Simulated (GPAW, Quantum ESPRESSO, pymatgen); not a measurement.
# MgB2: relaxed cells against the measured structure, part 2 of 2

The experiment: a structure determination of MgB2 (J. Appl. Chem. USSR, engl. trans. 44 970 1971; from the Crystallography Open Database) gives coordinates of symmetry P6/mmm and, in the standard setting, a = 3.0850 Å, c = 3.5230 Å; the temperature isn't stated. No second independent entry passed a screen for date, conditions and known doubts. An edge of 3.085 Å at 300 K is reported in arxiv:1208.1684. The runs start from another database entry of the same phase, not among these (a = 3.0823 Å, c = 3.5146 Å). The calculations give a static lattice, without the thermal and zero-point expansion that the measured cell holds, so a cell somewhat smaller than measured can be the better one. The base settings aren't converged: a denser mesh moves the PBE edges by up to 0.17 %. How near does each level of theory come, and at what cost?

Plane-wave DFT relaxations.

So far, conv a (Å): step 2 (PBE, the base run (Quantum ESPRESSO, GBRV 1.5 ultrasoft)) 3.08; step 3 (PBEsol) 3.07; step 4 (LDA) 3.04; step 5 (rVV10) 3.08.

## 6. rev-vdW-DF2

Level of this step: DFT, rev-vdW-DF2, plane waves, GBRV 1.5 ultrasoft potentials, scalar-relativistic, no spin, cell and ions relaxed at zero pressure, no thermal or zero-point expansion (Quantum ESPRESSO).

rev-vdW-DF2 pairs the second vdW-DF kernel with a softer exchange; it runs on the PBE potentials.

Input file pw.in:

```
&control
  calculation = 'vc-relax'
  pseudo_dir = './'
  outdir = './tmp'
  disk_io = 'none'
  tstress = .true.
  tprnfor = .true.
  forc_conv_thr = 3.89e-04
  etot_conv_thr = 1.0e-4
  nstep = 60
/
&system
  ibrav = 0
  nat = 3
  ntyp = 2
  ecutwfc = 40
  ecutrho = 240
  occupations = 'smearing'
  smearing = 'fd'
  degauss = 0.00367
  input_dft = 'vdw-df2-b86r'
/
&electrons
  conv_thr = 1.5e-08
  mixing_beta = 0.4
  electron_maxstep = 120
/
&ions
/
&cell
  press_conv_thr = 0.15
/
ATOMIC_SPECIES
  Mg 24.305 mg_pbe_v1.4.uspp.F.UPF
  B 10.810 b_pbe_v1.4.uspp.F.UPF
CELL_PARAMETERS angstrom
  3.08230000 0.00000000 0.00000000
  -1.54115000 2.66935010 0.00000000
  0.00000000 0.00000000 3.51461000
ATOMIC_POSITIONS crystal
  Mg 0.00000000 0.00000000 0.00000000
  B 0.33333333 0.66666667 0.50000000
  B 0.66666667 0.33333333 0.50000000
K_POINTS automatic
  12 12 9 0 0 0
```

The run is started by

```sh
$ OMP_NUM_THREADS=1 mpirun -n 4 pw.x -nk 4 -in pw.in > pw.x.log
```

The program printed:

```text
[banner, memory and clock lines left out]
Program PWSCF v.7.5 starts

          URL

     IMPORTANT: XC functional enforced from input :
     Exchange-correlation= VDW-DF2-B86R
                           (   1   4  26   0   2   0   0)
     Any further DFT definition will be discarded
     Please, verify this is what you really want

     Message from routine setup:
     using ibrav=0 with symmetry is DISCOURAGED, use correct ibrav instead

[...]
0.00000000  -0.00000000  -0.00000046            0.00       -0.00       -0.07

     Message from routine punch:
     Nothing written, as per user request (disk_io='none')

     [... timings left out ...]
Note: The following floating-point exceptions are signalling: IEEE_UNDERFLOW_FLAG
Note: The following floating-point exceptions are signalling: IEEE_UNDERFLOW_FLAG
Note: The following floating-point exceptions are signalling: IEEE_UNDERFLOW_FLAG
Note: The following floating-point exceptions are signalling: IEEE_UNDERFLOW_FLAG
[key lines of the parts left out:]
!    total energy              =    -138.12177596 Ry
the Fermi energy is     9.1109 ev
convergence has been achieved in  12 iterations
```

Wall time 38 s (4 MPI ranks of Arm Neoverse V1, shared host); peak memory 0.33 GiB.

Conventional cell: a = 3.0721 Å (-0.42 %), c = 3.5004 Å (-0.64 %); volume 9.536 Å³ an atom.

rev-vdW-DF2: volume error -1.5 %, against -0.8 % for PBE; the edges move by 0.44 % at most.

## 7. PBE (GPAW)

Another program, GPAW, with other potentials tests how much of the PBE result belongs to the implementation.

An ASE script drives it: GPAW 26.7.0, plane waves to 700 eV, k-mesh 12×12×9, Fermi–Dirac 0.05 eV, symmetry fixed, BFGS on atoms and cell to 0.01 eV/Å.

The run is started by

```sh
$ OMP_NUM_THREADS=1 mpirun -n 4 gpaw python run.py > run.log
```

The program printed:

```text
Step     Time          Energy          fmax
BFGS:    0 --:--:--      -15.424295        0.058102
BFGS:    1 --:--:--      -15.424361        0.049818
BFGS:    2 --:--:--      -15.424437        0.000726
converged: True
cell: [  3.07631   3.07631   3.51255  90.       90.      120.     ]
pressure (GPa): -0.002
```

Conventional cell: a = 3.0763 Å (-0.28 %), c = 3.5126 Å (-0.30 %); volume 9.596 Å³ an atom.

PBE (GPAW): volume error -0.9 %, against -0.8 % for PBE; the edges move by 0.10 % at most.

## 8. PBE-D3(BJ)

Semilocal functionals miss long-range dispersion, so an attractive term is added, which should shrink the cell.

pw.in, as its differences from that of step 6:

```diff
@@ -20,3 +20,5 @@
   degauss = 0.00367
-  input_dft = 'vdw-df2-b86r'
+  vdw_corr = 'dft-d3'
+  dftd3_version = 4
+  dftd3_threebody = .false.
 /
```

The run is started by

```sh
$ OMP_NUM_THREADS=1 mpirun -n 4 pw.x -nk 4 -in pw.in > pw.x.log
```

The program printed:

```text
[banner, memory and clock lines left out]
Program PWSCF v.7.5 starts

          URL

     Message from routine setup:
     using ibrav=0 with symmetry is DISCOURAGED, use correct ibrav instead

     G-vector sticks info

     bravais-lattice index     =            0
     lattice parameter (alat)  =       5.8247  a.u.
     unit-cell volume          =     195.1435 (a.u.)^3
     number of atoms/cell      =            3
[...]
-0.00000000  -0.00000000   0.00000100           -0.00       -0.00        0.15

     Message from routine punch:
     Nothing written, as per user request (disk_io='none')

     [... timings left out ...]
Note: The following floating-point exceptions are signalling: IEEE_UNDERFLOW_FLAG
Note: The following floating-point exceptions are signalling: IEEE_UNDERFLOW_FLAG
Note: The following floating-point exceptions are signalling: IEEE_UNDERFLOW_FLAG
Note: The following floating-point exceptions are signalling: IEEE_UNDERFLOW_FLAG
[key lines of the parts left out:]
!    total energy              =    -138.20319178 Ry
the Fermi energy is     9.4354 ev
convergence has been achieved in  11 iterations
```

Run time: 19 s. Hardware: 4 MPI ranks; peak memory 0.3 GiB.

Conventional cell: a = 3.0485 Å (-1.18 %), c = 3.4598 Å (-1.79 %); volume 9.282 Å³ an atom.

PBE-D3(BJ): volume error -4.1 %, against -0.8 % for PBE; the edges move by 1.60 % at most.

## 9. All runs together

| run | Δa (%) | Δc (%) | c/a | ΔV (%) | wall time |
| --- | --- | --- | --- | --- | --- |
| PBE | -0.28 | -0.20 | 1.1430 | -0.8 | 17 s |
| PBEsol | -0.58 | -0.96 | 1.1376 | -2.1 | 19 s |
| LDA | -1.41 | -2.14 | 1.1335 | -4.9 | 20 s |
| rVV10 | -0.10 | -0.23 | 1.1405 | -0.4 | 19 s |
| rev-vdW-DF2 | -0.42 | -0.64 | 1.1394 | -1.5 | 38 s |
| PBE (GPAW) | -0.28 | -0.30 | 1.1418 | -0.9 | – |
| PBE-D3(BJ) | -1.18 | -1.79 | 1.1349 | -4.1 | 19 s |

The measured c/a is 1.1420. Quantum ESPRESSO times are on 4 MPI ranks of Arm Neoverse V1, shared host.

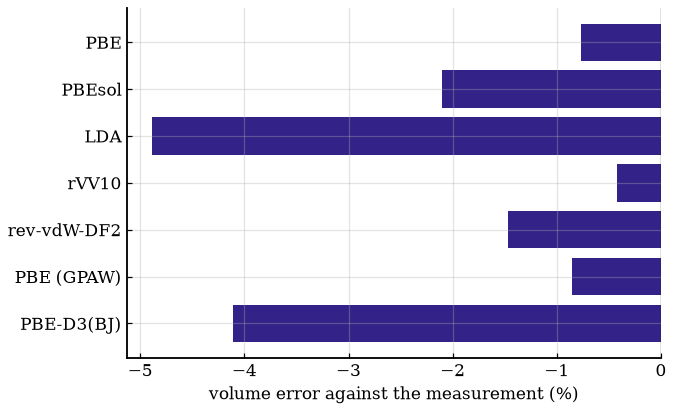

Volume error of each run; bars to the left are cells smaller than measured.

## 10. Outcome

```json
{
 "measured volume": "9.679 Å³ an atom",
 "range over the levels shown, base settings": "-4.9 to -0.4 %",
 "a, rVV10": "3.0820 Å (measured 3.0850 Å)",
 "c, rVV10": "3.5150 Å (measured 3.5230 Å)"
}
```

**Reading.** Among the levels shown here at base settings, second runs of a level in another program or with other potentials apart, nearest the measured volume is rVV10 (-0.4 %) and furthest LDA (-4.9 %). Thermal and zero-point motion add to the measured volume, from a few tenths of a percent in stiff or open networks to a few percent in soft salts, soft metals and crystals of the lightest elements, and a static lattice lacks it, so the fair target lies somewhat below the measured value, by an amount that wasn't calculated. The order among levels that lie close together is therefore not settled, and convergence was looked at for the base level at most. Even PBE lies below the measured volume. Dispersion changes the volume by -3.3 points in PBE-D3(BJ). PBE (GPAW) lands -0.1 points from the PBE run in Quantum ESPRESSO; its own cutoff and mesh weren't tested. A further PBE run with a denser mesh moved an edge by 0.17 % and the volume by +0.1 %, so the base settings aren't converged to better than that, and agreement or rank within it isn't safe. Among the Quantum ESPRESSO levels shown, wall times run from 17 s (PBE) to 38 s (rev-vdW-DF2); they depend on the number of relaxation steps and on a shared host as well as on the functional. The series held 12 more runs that this account leaves out, of which 2 used unsound settings on purpose. Further levels at base settings are among them, so «nearest», «furthest» and the ranges hold for the levels shown alone.

[Logs are printed without paths, hosts, clocks, repeated set-up lines and the standing remarks that a program may print on its own settings, such as how far it seeks lower states.]

[Hosts, paths, dates, database ids (printed as entryN), source tags and the programs' standing remarks are cut or masked in the printed files.]

[Quantum ESPRESSO's closing line is left out.]
